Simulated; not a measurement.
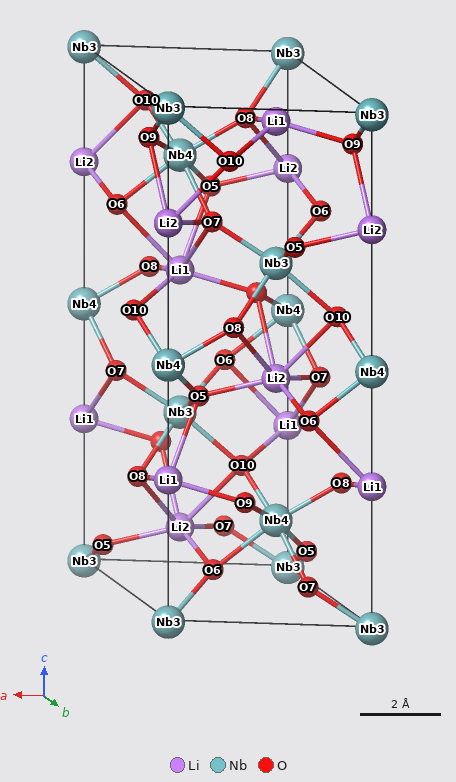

The structure (ball-and-stick view of the cell 3 times as large as that of the calculation, set on its symmetry axes, seen at an oblique angle; atoms are numbered from 1 in the order of the input). Near neighbours in the crystal (not all of them lie inside the picture): Li has 6 O at 2.02 to 2.38 Å; Nb has 6 O at 1.92 to 2.06 Å; O has 2 Li at 2.02 to 2.38 Å and 2 Nb at 1.92 to 2.06 Å.

## Single-point calculation, with input and output: LiNbO₃

LiNbO₃ (R3c, 10 atoms in the cell), computed with DFT, PBE, plane waves, PAW, no spin polarisation.

The structure derives from an entry of the Crystallography Open Database. Figures and captions count atoms from 1; the log counts them from 0 in places.

Input:
```yaml
crystal:
  lattice:
    - [2.5857807743, 1.4929012261, 4.5833118855]
    - [-2.5857807743, 1.4929012261, 4.5833118855]
    - [0.0, -2.9858024521, 4.5833118855]
  atoms:
    - { symbol: Li, position: [0.2726044683, 0.2726044683, 0.2726044683] }
    - { symbol: Li, position: [0.7726044683, 0.7726044683, 0.7726044683] }
    - { symbol: Nb, position: [-0.0037234757, -0.0037234757, -0.0037234757] }
    - { symbol: Nb, position: [0.4962765243, 0.4962765243, 0.4962765243] }
    - { symbol: O, position: [0.1155732766, 0.3610337172, 0.7263270137] }
    - { symbol: O, position: [0.7263270137, 0.1155732766, 0.3610337172] }
    - { symbol: O, position: [0.3610337172, 0.7263270137, 0.1155732766] }
    - { symbol: O, position: [0.2263270137, 0.8610337172, 0.6155732766] }
    - { symbol: O, position: [0.8610337172, 0.6155732766, 0.2263270137] }
    - { symbol: O, position: [0.6155732766, 0.2263270137, 0.8610337172] }
basis:
  ecutwfc: 240.0
kpoints:
  mp_grid: { grid: [6, 6, 6] }
  band_path:
    path:
      - [[0.0, 0.0, 0.0], [-0.5, -0.5, -0.5], [-0.5, -0.23739804, -0.76260196]]
      - [[-0.23739804, 0.23739804, -0.5], [0.0, 0.0, -0.5], [0.0, 0.0, 0.0], [0.0, 0.36869902, -0.36869902]]
      - [[-0.36869902, 0.0, -0.63130098], [-0.5, 0.0, -0.5], [0.0, 0.0, 0.0]]
    npoints: 14
hamiltonian:
  xc: pbe
scf:
  occupations: { method: fixed }
  n_extra_bands: 25
output:
  forces: true
  stress: true
  eigenvalues: true
  populations: true
  dos: { projected: true, de: 0.02, nscf_kmesh: { grid: [9, 9, 9] } }
  bader: true
  write_density: true
  write_potential: true
  elf: true
  volumetric_format: npy
```

Run on 1 thread of Intel Xeon @ 2.50GHz (Skylake/Cascade Lake), 16 GiB of memory available, shared host.

Run as:
```bash
dft run input.yaml --threads 1 --pin off --max-ram 2560MiB --backend cpu --events-out ev --progress --plain --runs-dir out
```

Output:
```
Warning: basis.ecutwfc = 240 eV is below the records' recommended 420 eV, and the density's cutoff is lower with it unless basis.ecutrho_ratio is high enough to keep the records' density cutoff: compare with a run at a higher cutoff
scf.n_extra_bands = 25 over 34 filled bands (N_el = 68.0): the run solves 59 bands
Engine: dft, x86_64-unknown-linux-gnu
Pseudopotentials: kind: paw
Pseudopotential: Li, paw, valence charge 3, recommended cutoff 420 eV (normal), Li.paw
Pseudopotential: Nb, paw, valence charge 13, recommended cutoff 420 eV (normal), Nb.paw
Pseudopotential: O, paw, valence charge 6, recommended cutoff 420 eV (normal), O.paw
Functional definition: PBE
  parameter kappa = 0.804
  parameter beta = 0.06672455060314922
  exchange = pbe_x(kappa = kappa, mu = beta*pi^2/3)
  correlation = pbe_c(beta = beta)
Crystal: 10 atoms, lattice volume = 106.158 Å³
Basis set: ecut = 240 eV, 917 PW (Γ), exchange–correlation on 60×60×60 points (8 copies of the dense FFT grid, shifted against one another)
Bands: 59, of which v1, the nominal top of the filled ones, is band 34 counted from 1 (33 counted from 0)
Symmetry: 6 space group operations
Space group: R3c (ITA 161), of the structure as read, at distance tolerance 4.7e-5 Å
k-points: 32 of 216 (time reversal used)
Non-local potential: Li, projectors of the file, l = 0: 3, l = 1: 2, l = 2: 1
Non-local potential: Nb, projectors of the file, l = 0: 3, l = 1: 2, l = 2: 2, l = 3: 1
Non-local potential: O, projectors of the file, l = 0: 2, l = 1: 2, l = 2: 1
PAW form: soft (Blöchl's): semilocal exchange-correlation on the pseudo side does not see the compensation charge
PAW one-centre angular grid: Li, 110 points (default); XC on 64 Gauss nodes
PAW one-centre angular grid: Nb, 590 points (default); XC on 64 Gauss nodes
PAW one-centre angular grid: O, 110 points (default); XC on 64 Gauss nodes
Initial density: superposition of atomic densities (neutral atoms: chi_scale 0, normalization atom), corrected by the library's trained network
Initial wavefunctions: pseudopotential atomic-orbital guess
Functional: x = pbe(κ = 0.804, μ = 0.2195149727645171), c = pbe(β = 0.06672455060314922)
SCF iter   1: F=—  HF=-12915.172394 eV  |F-HF|=—  |Δ(HF+E_count)|=         —  Δρ=7.07e-2  dr2=2.01e0  ethr=1.77e-3  ⟨swp⟩=4.0  Hψ=6554  notcnv=0  defer=659
preconditioner: auto → Resta (q_TF=auto, 2.533 Å⁻¹)  ε∞=3.3  [insulator: Δε(μ)=2.681 eV  Ē_g=16.511 eV  n_scr=26 (ndim 8)  ℏωp=25.0 eV  f_vac=0.017  ε∞_Penn≈3.3]
SCF iter   2: F=—  HF=-12914.760456 eV  |F-HF|=—  |Δ(HF+E_count)|=   4.12e-1  Δρ=2.61e-2  dr2=4.77e-1  ethr=1.77e-3  ⟨swp⟩=2.1  Hψ=3025  notcnv=0  defer=713
SCF iter   3: F=—  HF=-12914.708170 eV  |F-HF|=—  |Δ(HF+E_count)|=   5.23e-2  Δρ=1.44e-2  dr2=4.13e-2  ethr=7.01e-4  ⟨swp⟩=2.0  Hψ=1939  notcnv=0  defer=732
SCF iter   4: F=—  HF=-12914.722216 eV  |F-HF|=—  |Δ(HF+E_count)|=   1.40e-2  Δρ=2.78e-3  dr2=1.78e-3  ethr=6.07e-5  ⟨swp⟩=2.0  Hψ=1936  notcnv=0  defer=735
SCF iter   5: F=—  HF=-12914.723295 eV  |F-HF|=—  |Δ(HF+E_count)|=   1.08e-3  Δρ=2.88e-4  dr2=6.62e-5  ethr=2.62e-6  ⟨swp⟩=2.0  Hψ=1936  notcnv=0  defer=735
SCF iter   6: F=—  HF=-12914.723236 eV  |F-HF|=—  |Δ(HF+E_count)|=   5.86e-5  Δρ=2.07e-5  dr2=3.10e-7  ethr=9.74e-8  ⟨swp⟩=1.0  Hψ=1888  notcnv=0  defer=593
SCF iter   7: F=-12914.723237 eV  HF=-12914.723237 eV  |F-HF|=1.74e-8  |Δ(HF+E_count)|=   3.39e-7  Δρ=3.78e-6  dr2=1.85e-8  ethr=1.47e-10  ⟨swp⟩=15.7  Hψ=14230  notcnv=0
SCF 1 converged in 7 iterations: F = -12914.723237 eV  dr2 = 1.85e-8
  greatest PAW one-centre occupation: 1.010 electrons in one spin orbital (limit 2), on the Nb atom at site 2 (counted from 0), in its partial waves of l = 1
NSCF: frozen V_eff on 101 k-points
NSCF: frozen V_eff on 85 k-points
SCF converged after 7 iterations
Free energy (F): -12914.723237 eV
Harris-Foulkes:  -12914.723237 eV  (|F-HF|=1.74e-8)
Internal energy: -12914.723237 eV  (E = F + TS)
E sigma→0 (E₀):  -12914.723237 eV
Fermi energy:    7.340171 eV
--- Per-component energies (eV) ---
  E_band       = -528.766520
  E_kinetic    = 1933.817150
  E_local      = -4247.480046  (includes V_loc(G=0)·N_el)
  E_nonlocal   = 399.533981
  E_hartree    = 1428.960297
  E_xc         = -832.796637
  E_vxc        = -1040.937812  (∫ρ·V_xc dr)
  E_paw        = -7115.382207  (= ΣΔE_a)
  E_vpaw       = -431.694279  (= ΣTr[D̂ρ^β])
  E_aug_tail   = 0.076986  (compensation charges beyond the density's cutoff)
  E_ewald      = -4481.452760
  E_smearing   = -0.000000  (= −TS)
  E_closure    = 0.000000  (closes the sum)
  Σ components = -12914.723237   (vs F -12914.723237, Δ=0.00e0)
--- Forces (eV/Å), atoms counted from 1 ---
  atom   1  Li     0.00000000    -0.00000000    -0.00005982
  atom   2  Li     0.00000000    -0.00000000    -0.00005982
  atom   3  Nb    -0.00000000     0.00000000     0.00005639
  atom   4  Nb     0.00000000     0.00000000     0.00005639
  atom   5  O      0.00002569     0.00006826     0.00001001
  atom   6  O     -0.00007196    -0.00001189     0.00001001
  atom   7  O      0.00004627    -0.00005637     0.00001001
  atom   8  O     -0.00004627    -0.00005637     0.00001001
  atom   9  O     -0.00002569     0.00006826     0.00001001
  atom  10  O      0.00007196    -0.00001189     0.00001001
  max |Σ_I F_I| component: 5.32e-5 eV/Å
--- Stress (GPa, compression-positive) ---
        0.003657      -0.000000       0.000000
       -0.000000       0.003657      -0.000000
        0.000000      -0.000000      -0.004694
  P = ⅓ Tr σ = 0.0009 GPa (0.009 kbar)
--- Band table (eV; the first three rows and the last of 32) ---
  k-point 0: bands = ["-47.1299", "-47.1150", "-35.4307", "-35.4284", "-23.3331", "-23.3331", "-23.2915", "-23.1581", "-23.1581", "-23.0914", "-10.0742", "-9.5047", "-9.5047", "-8.4205", "-8.3335", "-8.3335", "2.5826", "2.5826", "3.0406", "3.0584", "3.0584", "4.0141", "5.2459", "5.2459", "5.4490", "6.0850", "6.6034", "6.6482", "6.6482", "6.8813", "6.8813", "6.9744", "7.2070", "7.2070", "10.3910", "10.3910", "10.6862", "12.2108", "12.2108", "12.9155", "14.4878", "14.9291", "14.9291", "17.9036", "17.9036", "17.9123", "19.7672", "19.9719", "20.5380", "20.5380", "21.0279", "21.0279", "21.3039", "22.0103", "22.0103", "23.7094", "23.7094", "25.0538", "25.8786"]
  k-point 1: bands = ["-47.1284", "-47.1155", "-35.4267", "-35.4255", "-23.3162", "-23.3145", "-23.2711", "-23.1628", "-23.1615", "-23.0972", "-9.9647", "-9.4345", "-9.4332", "-8.5159", "-8.4296", "-8.4202", "2.7009", "2.7687", "3.2063", "3.2475", "3.2725", "4.0709", "5.0579", "5.1598", "5.2239", "6.0293", "6.3950", "6.5322", "6.6112", "6.8224", "6.9887", "7.0328", "7.1679", "7.2648", "10.5588", "10.5714", "10.8689", "12.3250", "12.3831", "12.7507", "14.8470", "14.8929", "15.0337", "17.7445", "17.7579", "18.1711", "19.4509", "19.5107", "20.3229", "20.4497", "20.8715", "21.0920", "21.6045", "22.4959", "22.8657", "23.7608", "24.1155", "25.4388", "25.6716"]
  k-point 2: bands = ["-47.1254", "-47.1176", "-35.4260", "-35.4218", "-23.2786", "-23.2782", "-23.2256", "-23.1974", "-23.1918", "-23.1371", "-9.6669", "-9.2565", "-9.2401", "-8.7985", "-8.6695", "-8.6494", "3.0415", "3.1552", "3.5594", "3.7730", "3.8194", "4.1698", "4.4276", "4.7119", "4.7965", "5.5908", "5.7304", "5.9718", "6.7389", "6.9439", "6.9843", "7.0439", "7.2242", "7.2791", "10.9271", "11.0467", "11.4041", "12.1770", "12.3607", "12.4212", "15.1104", "15.4668", "15.6827", "17.2294", "17.3340", "18.3092", "18.8277", "18.8454", "19.8307", "20.3843", "21.0330", "21.1770", "22.1919", "23.3787", "24.0081", "24.0482", "24.7498", "25.0115", "25.5788"]
  k-point 31: bands = ["-47.1219", "-47.1219", "-35.4248", "-35.4248", "-23.2329", "-23.2329", "-23.2329", "-23.2329", "-23.1852", "-23.1852", "-9.2929", "-9.2929", "-8.9462", "-8.9462", "-8.9462", "-8.9462", "3.7676", "3.7676", "3.7676", "3.7676", "4.1621", "4.1621", "4.6096", "4.6096", "4.6096", "4.6096", "4.9779", "4.9779", "6.7615", "6.7615", "7.1128", "7.1128", "7.1128", "7.1128", "11.7553", "11.7553", "12.0097", "12.0097", "12.0097", "12.0097", "16.1235", "16.1235", "16.1235", "16.1235", "16.4959", "16.4959", "20.2689", "20.2689", "20.5885", "20.5885", "20.5885", "20.5885", "23.3807", "23.3807", "23.8336", "23.8336", "23.8336", "23.8336", "26.0811"]
--- Löwdin populations: 10 sites ---
  site symbol       q [e]
     0     Li      2.2489
     1     Li      2.2489
     2     Nb     11.4482
     3     Nb     11.4482
     4      O      6.7171
     5      O      6.7171
     6      O      6.7171
     7      O      6.7171
     8      O      6.7171
     9      O      6.7171
  spilling = 0.004454 (of n_electrons = 68.000000)
--- Bader charges: 10 sites ---
  site symbol  charge [e]  shift [e]
     0     Li      0.9055     0.0015
     1     Li      0.9055     0.0015
     2     Nb      2.6482     0.0025
     3     Nb      2.6482     0.0025
     4      O     -1.1846     0.0013
     5      O     -1.1846     0.0013
     6      O     -1.1846     0.0013
     7      O     -1.1846     0.0013
     8      O     -1.1846     0.0013
     9      O     -1.1846     0.0013
  estimated error of the sums over rays = 4.1e-4 e
```

File bader_charges.tsv:
```
# site	symbol	x_ang	y_ang	z_ang	partial_charge_e	electrons	volume_ang3	relative_density_drop	shared_charge_e	partial_wave_shift_e
# quadrature_error_electrons = 4.1e-4
0	Li	0.0000	0.0000	3.7483	0.90551	2.09449	3.06	-	0.90551	0.00152
1	Li	0.0000	0.0000	10.6233	0.90552	2.09448	3.06	-	0.90552	0.00152
2	Nb	0.0000	0.0000	-0.0512	2.64817	38.35183	9.79	-	2.64817	0.00249
3	Nb	0.0000	0.0000	6.8238	2.64818	38.35182	9.79	-	2.64818	0.00249
4	O	-0.6347	-1.4571	5.5134	-1.18456	9.18456	13.41	-	-1.18456	0.00134
5	O	1.5793	0.1789	5.5134	-1.18457	9.18457	13.41	-	-1.18457	0.00134
6	O	-0.9446	1.2782	5.5134	-1.18456	9.18456	13.41	-	-1.18456	0.00134
7	O	-1.6412	-0.2147	7.8051	-1.18457	9.18457	13.41	-	-1.18457	0.00134
8	O	0.6347	1.5287	7.8051	-1.18457	9.18457	13.41	-	-1.18457	0.00134
9	O	1.0065	-1.3140	7.8051	-1.18456	9.18456	13.41	-	-1.18456	0.00134
```

Results in brief:

- outcome: converged
- space group (tolerance 0.01 Å): R3c (161)
- electrons treated: 68
- free energy: −12914.7232 eV
- Fermi energy: 7.340 eV
- gap on the k-point mesh: 3.05 eV
- gap on the band path: 3.05 eV
- pressure: 0.00 GPa
- largest force (length of the vector): under 0.001 eV/Å
- wall time: 2.7 min
- peak memory: 0.5 GiB

Remarks:

These settings are looser than, or depart from, a standard set-up, so the numbers are not reference values for this system. The program warns: the cutoff is below the recommended one.
